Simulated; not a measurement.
# CH6N2SSn: single points with varied inputs, part 2 of 2

Gaussian basis; the settings change from run to run. Earlier steps stand in the parts before.

## Step 8: wPBEh/def2-mTZVPP

Set apart from the defaults: charge +1, multiplicity 2, a grid of angular degree 23, relativity set to none.

Input file in.yaml:

```yaml
crystal:
  periodic: [false, false, false]
  atoms:
    - {symbol: N, position_ang: [-0.423555, 1.389827, 1.574377]}
    - {symbol: Sn, position_ang: [1.292883, 0.510121, 0.832858]}
    - {symbol: S, position_ang: [1.025763, 1.305792, -1.520899]}
    - {symbol: C, position_ang: [-0.527579, -1.693509, -0.886256]}
    - {symbol: N, position_ang: [-0.256623, -1.215086, 0.248111]}
    - {symbol: H, position_ang: [-0.940678, 1.990483, 0.944740]}
    - {symbol: H, position_ang: [-0.289697, 1.891674, 2.442434]}
    - {symbol: H, position_ang: [2.306688, 1.065244, -1.840031]}
    - {symbol: H, position_ang: [-1.320499, -2.425967, -1.044366]}
    - {symbol: H, position_ang: [0.043302, -1.337852, -1.743682]}
    - {symbol: H, position_ang: [-0.844504, -1.537629, 1.013212]}
basis:
  gaussian: {orbitals: def2-mTZVPP, final_grid: {core_spheres: 8, valence_spheres: 7, degree: 23}}
total_charge: 1
magnetization: {spin_polarized: true, initial_magnetization: 1}
hamiltonian: {xc: {name: wPBEh}, pseudopotentials: {relativity: none}}
output: {forces: true}
```

Started as:

```bash
$ dft run in.yaml --threads 4 --pin off --events-out ev --progress --plain --max-ram 10444MiB
```

Standard output:

```text
Functional definition: wPBEh
  name "wPBEh"
  cite "Heyd, Scuseria & Ernzerhof, J. Chem. Phys. 118, 8207 (2003) doi:10.1063/1.1564060"
  cite "Krukau, Vydrov, Izmaylov & Scuseria, J. Chem. Phys. 125, 224106 (2006) doi:10.1063/1.2404663"
  cite "Heyd & Scuseria, J. Chem. Phys. 120, 7274 (2004) doi:10.1063/1.1668634"
  cite "Ernzerhof & Perdew, J. Chem. Phys. 109, 3313 (1998) doi:10.1063/1.476928"
  cite "Perdew, Burke & Ernzerhof, Phys. Rev. Lett. 77, 3865 (1996) doi:10.1103/PhysRevLett.77.3865"
  parent pbe
  parameter a = 0.25
  parameter omega = 0.11/bohr
  exchange = wpbe_x - a*pbe_x_sr(omega) + a*exact_x_sr(omega)
  correlation = pbe_c
1568 factors; integrals over basis functions are off by at most 1.1e-3 eV
113 factors; integrals over basis functions are off by at most 2.9e-7 eV
mean field evaluation 1: about -20747.0250 eV, gradient 7.2e1 eV
mean field evaluation 2: about -20644.8119 eV, gradient 1.3e2 eV
mean field evaluation 4: about -20766.5989 eV, gradient 2.0e1 eV
mean field evaluation 8: about -20768.9383 eV, gradient 8.8e-1 eV
mean field evaluation 16: about -20768.9600 eV, gradient 1.6e-2 eV
mean field evaluation 32: about -20768.9600 eV, gradient 1.9e-5 eV
mean field -20768.95998249 eV, -763.2452016497 hartree, gradient 4.3e-6 eV, S^2 0.763299; 6 other end points of the search recorded, 0 dependent functions left out
the calculation of the forces begins
reference -20768.96002351 eV, -763.2452031574 hartree; 32, 31 occupied and 128, 129 virtual orbitals, 1568 factors
Total energy: -20768.96002351 eV, -763.2452031574 hartree
Atom 0 at    -0.423555     1.389827     1.574377 Å, force    -0.088328    -0.204495     0.693572 eV/Å
Atom 1 at     1.292883     0.510121     0.832858 Å, force    -0.883220    -0.151847    -1.471729 eV/Å
Atom 2 at     1.025763     1.305792    -1.520899 Å, force     0.281430    -0.359456     0.541262 eV/Å
Atom 3 at    -0.527579    -1.693509    -0.886256 Å, force     0.124952     0.045625    -0.298116 eV/Å
Atom 4 at    -0.256623    -1.215086     0.248111 Å, force     0.322412     0.159019     0.654402 eV/Å
Atom 5 at    -0.940678     1.990483     0.944740 Å, force     0.246032     0.372222    -0.281333 eV/Å
Atom 6 at    -0.289697     1.891674     2.442434 Å, force    -0.218056     0.083801     0.307214 eV/Å
Atom 7 at     2.306688     1.065244    -1.840031 Å, force     0.208758     0.173465    -0.192852 eV/Å
Atom 8 at    -1.320499    -2.425967    -1.044366 Å, force     0.003267     0.062230     0.053359 eV/Å
Atom 9 at     0.043302    -1.337852    -1.743682 Å, force     0.004812    -0.082788    -0.050479 eV/Å
Atom 10 at    -0.844504    -1.537629     1.013212 Å, force    -0.002058    -0.097777     0.044701 eV/Å
Dipole moment:    -0.354729    -0.553154     0.202296 e Å
```

It took 12 s on 4 threads of Arm Neoverse V1, shared host; peak memory 0.61 GiB.

Largest force 1.723 eV/Å, ⟨S²⟩ 0.763.

## Step 9: RPBE/def2-mTZVP

Set apart from the defaults: atoms shaken by 0.15 Å, a grid of angular degree 47, the search for lower states set to light.

Input file in.yaml:

```yaml
crystal:
  periodic: [false, false, false]
  atoms:
    - {symbol: N, position_ang: [-0.563128, 1.258739, 1.593405]}
    - {symbol: Sn, position_ang: [1.041572, 0.684903, 0.728112]}
    - {symbol: S, position_ang: [0.946350, 1.626677, -1.478552]}
    - {symbol: C, position_ang: [-0.389635, -1.617576, -0.925965]}
    - {symbol: N, position_ang: [-0.256440, -1.187660, -0.023103]}
    - {symbol: H, position_ang: [-1.004575, 1.870716, 0.909434]}
    - {symbol: H, position_ang: [-0.216452, 2.060087, 2.422496]}
    - {symbol: H, position_ang: [2.142071, 1.017672, -1.748802]}
    - {symbol: H, position_ang: [-1.487120, -2.215134, -1.290652]}
    - {symbol: H, position_ang: [-0.066398, -1.520284, -1.857574]}
    - {symbol: H, position_ang: [-0.970835, -1.446714, 0.872630]}
basis:
  gaussian: {orbitals: def2-mTZVP, final_grid: {core_spheres: 20, valence_spheres: 16, degree: 47}}
hamiltonian: {xc: {name: RPBE}}
scf: {lower_state_search: light}
output: {forces: true}
```

Same command.

Standard output:

```text
Functional definition: RPBE
  name "RPBE"
  cite "Hammer, Hansen & Nørskov, Phys. Rev. B 59, 7413 (1999) doi:10.1103/PhysRevB.59.7413"
  cite "Perdew, Burke & Ernzerhof, Phys. Rev. Lett. 77, 3865 (1996) doi:10.1103/PhysRevLett.77.3865"
  parameter kappa = 0.804
  parameter beta = 0.06672455060314922
  exchange = rpbe_x(kappa = kappa, mu = beta*pi^2/3)
  correlation = pbe_c(beta = beta)
1327 factors; their error is unknown
mean field evaluation 1: about -20756.9274 eV, gradient 1.0e2 eV
mean field evaluation 2: about -20664.3578 eV, gradient 1.9e2 eV
mean field evaluation 4: about -20776.2401 eV, gradient 2.6e1 eV
mean field evaluation 8: about -20778.0659 eV, gradient 2.9e-1 eV
mean field evaluation 16: about -20778.0232 eV, gradient 2.2e-3 eV
mean field -20778.02322621 eV, -763.5782697134 hartree, gradient 5.1e-5 eV, S^2 0.000000; 0 other end points of the search recorded, 0 dependent functions left out
the calculation of the forces begins
reference -20778.02327402 eV, -763.5782714704 hartree; 32, 32 occupied and 101, 101 virtual orbitals, 1327 factors
Total energy: -20778.02327402 eV, -763.5782714704 hartree
Atom 0 at    -0.563128     1.258739     1.593405 Å, force    -2.407673     4.320392     4.419386 eV/Å
Atom 1 at     1.041572     0.684903     0.728112 Å, force     5.640673    -2.145632     0.027829 eV/Å
Atom 2 at     0.946350     1.626677    -1.478552 Å, force    -0.140880     0.558085    -1.518336 eV/Å
Atom 3 at    -0.389635    -1.617576    -0.925965 Å, force   -11.399387   -18.613808   -34.112963 eV/Å
Atom 4 at    -0.256440    -1.187660    -0.023103 Å, force     3.679195    15.774106    39.097075 eV/Å
Atom 5 at    -1.004575     1.870716     0.909434 Å, force    -0.966812     0.427480     0.000946 eV/Å
Atom 6 at    -0.216452     2.060087     2.422496 Å, force    -1.327349    -2.804317    -2.617495 eV/Å
Atom 7 at     2.142071     1.017672    -1.748802 Å, force    -0.099155     0.180841    -0.084806 eV/Å
Atom 8 at    -1.487120    -2.215134    -1.290652 Å, force     1.669143     0.112885     1.106849 eV/Å
Atom 9 at    -0.066398    -1.520284    -1.857574 Å, force     3.247889     1.117765    -3.940840 eV/Å
Atom 10 at    -0.970835    -1.446714     0.872630 Å, force     2.104356     1.072204    -2.377643 eV/Å
Dipole moment:    -0.332140    -0.546063     0.050560 e Å
```

Wall time 3 s (4 threads of Arm Neoverse V1, shared host).

Largest force 42.320 eV/Å, dipole 3.08 D.

## Step 10: revPBE/def2-mTZVP

Options: a grid of angular degree 11.

Input file in.yaml:

```yaml
crystal:
  periodic: [false, false, false]
  atoms:
    - {symbol: N, position_ang: [-0.423555, 1.389827, 1.574377]}
    - {symbol: Sn, position_ang: [1.292883, 0.510121, 0.832858]}
    - {symbol: S, position_ang: [1.025763, 1.305792, -1.520899]}
    - {symbol: C, position_ang: [-0.527579, -1.693509, -0.886256]}
    - {symbol: N, position_ang: [-0.256623, -1.215086, 0.248111]}
    - {symbol: H, position_ang: [-0.940678, 1.990483, 0.944740]}
    - {symbol: H, position_ang: [-0.289697, 1.891674, 2.442434]}
    - {symbol: H, position_ang: [2.306688, 1.065244, -1.840031]}
    - {symbol: H, position_ang: [-1.320499, -2.425967, -1.044366]}
    - {symbol: H, position_ang: [0.043302, -1.337852, -1.743682]}
    - {symbol: H, position_ang: [-0.844504, -1.537629, 1.013212]}
basis:
  gaussian: {orbitals: def2-mTZVP, final_grid: {core_spheres: 5, valence_spheres: 4, degree: 11}}
hamiltonian: {xc: {name: revPBE}}
output: {forces: true}
```

Same command.

Standard output:

```text
Functional definition: revPBE
  name "revPBE"
  cite "Zhang & Yang, Phys. Rev. Lett. 80, 890 (1998) doi:10.1103/PhysRevLett.80.890"
  cite "Perdew, Burke & Ernzerhof, Phys. Rev. Lett. 77, 3865 (1996) doi:10.1103/PhysRevLett.77.3865"
  parameter kappa = 1.245
  parameter beta = 0.06672455060314922
  exchange = pbe_x(kappa = kappa, mu = beta*pi^2/3)
  correlation = pbe_c(beta = beta)
1327 factors; their error is unknown
mean field evaluation 1: about -20764.0469 eV, gradient 9.4e1 eV
mean field evaluation 2: about -20653.8920 eV, gradient 1.9e2 eV
mean field evaluation 4: about -20780.0579 eV, gradient 2.7e1 eV
mean field evaluation 8: about -20782.0496 eV, gradient 3.7e-1 eV
mean field evaluation 16: about -20781.9939 eV, gradient 1.9e-3 eV
mean field -20781.99385620 eV, -763.7241876740 hartree, gradient 3.4e-5 eV, S^2 0.000000; 0 other end points of the search recorded, 0 dependent functions left out
the calculation of the forces begins
reference -20781.99389329 eV, -763.7241890368 hartree; 32, 32 occupied and 101, 101 virtual orbitals, 1327 factors
Total energy: -20781.99389329 eV, -763.7241890368 hartree
Atom 0 at    -0.423555     1.389827     1.574377 Å, force    -0.386481    -0.189017     0.251126 eV/Å
Atom 1 at     1.292883     0.510121     0.832858 Å, force     0.808155    -0.346020     0.226652 eV/Å
Atom 2 at     1.025763     1.305792    -1.520899 Å, force    -0.463088     0.381731    -0.306014 eV/Å
Atom 3 at    -0.527579    -1.693509    -0.886256 Å, force    -0.180916    -0.433828    -0.783839 eV/Å
Atom 4 at    -0.256623    -1.215086     0.248111 Å, force     0.351708     0.484136     0.590467 eV/Å
Atom 5 at    -0.940678     1.990483     0.944740 Å, force    -0.283189     0.289822    -0.264341 eV/Å
Atom 6 at    -0.289697     1.891674     2.442434 Å, force     0.013938     0.343672     0.370234 eV/Å
Atom 7 at     2.306688     1.065244    -1.840031 Å, force     0.486653    -0.142725    -0.146631 eV/Å
Atom 8 at    -1.320499    -2.425967    -1.044366 Å, force    -0.224929    -0.214954    -0.155157 eV/Å
Atom 9 at     0.043302    -1.337852    -1.743682 Å, force     0.089647     0.027251    -0.233477 eV/Å
Atom 10 at    -0.844504    -1.537629     1.013212 Å, force    -0.211496    -0.200067     0.450980 eV/Å
Dipole moment:    -0.305692    -0.719766     0.105338 e Å
```

It took 1.1 s on 4 threads of Arm Neoverse V1, shared host.

Largest force 0.914 eV/Å, dipole 3.79 D.

## Step 11: The runs in one table

| level | charge | multiplicity | geometry | functions | energy (eV) | time |
| --- | --- | --- | --- | --- | --- | --- |
| PBEsol/def2-mTZVP | -1 | 2 | relaxed | 133 | -20734.101 | 18 s |
| wB97X/def2-mTZVP | 0 | 1 | shaken | 133 | -20783.276 | 4.6 s |
| r2SCANh/x2c-TZVPPall | 0 | 1 | relaxed | 279 | -183057.089 | 42 s |
| CAM-B3LYP/def2-mTZVP | 1 | 2 | relaxed | 133 | -20774.005 | 24 s |
| PBEsol/def2-TZVP | 0 | 1 | relaxed | 216 | -20735.127 | 2.9 s |
| B2PLYP/def2-SVP | 0 | 3 | relaxed | 116 | -20756.399 | 37 s |
| wPBEh/def2-mTZVPP | 1 | 2 | relaxed | 160 | -20768.960 | 12 s |
| RPBE/def2-mTZVP | 0 | 1 | shaken | 133 | -20778.023 | 3 s |
| revPBE/def2-mTZVP | 0 | 1 | relaxed | 133 | -20781.994 | 1.1 s |

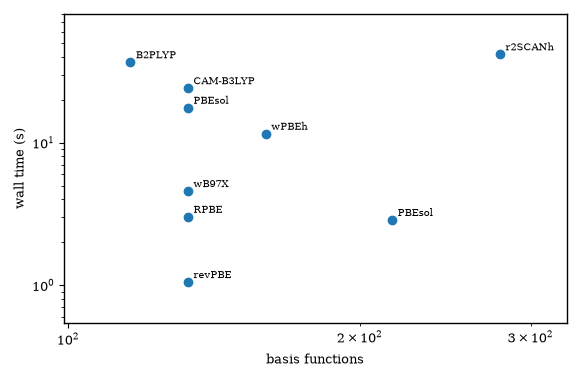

Wall time against the number of basis functions (shared host).

## Step 12: Outcome

This closing draws on all 2 parts.

```
                                         quantity                       value
                                             runs                           9
                                         quickest    revPBE/def2-mTZVP, 1.1 s
                                          slowest  r2SCANh/x2c-TZVPPall, 42 s
spread of total energies, same state and geometry                 162322.0 eV
                  dipole, same state and geometry              3.75 to 3.79 D
```

In words: r2SCANh/x2c-TZVPPall took 40 times as long as revPBE/def2-mTZVP. The jobs differ in tasks and options as well as level. Total energies at one charge and spin differ by 162322 eV between levels, so only differences within one level mean anything. Some of these runs are scalar-relativistic and others not, which shifts the totals of all-electron atoms past neon by eV; core potentials, where a basis has them, take the core out of the total altogether. At the PBE0-D4/def2-TZVP geometry and in the same state, runs without warnings or point charges leave forces up to 0.91 eV/Å (revPBE/def2-mTZVP), against 42.3 eV/Å where the atoms were moved.
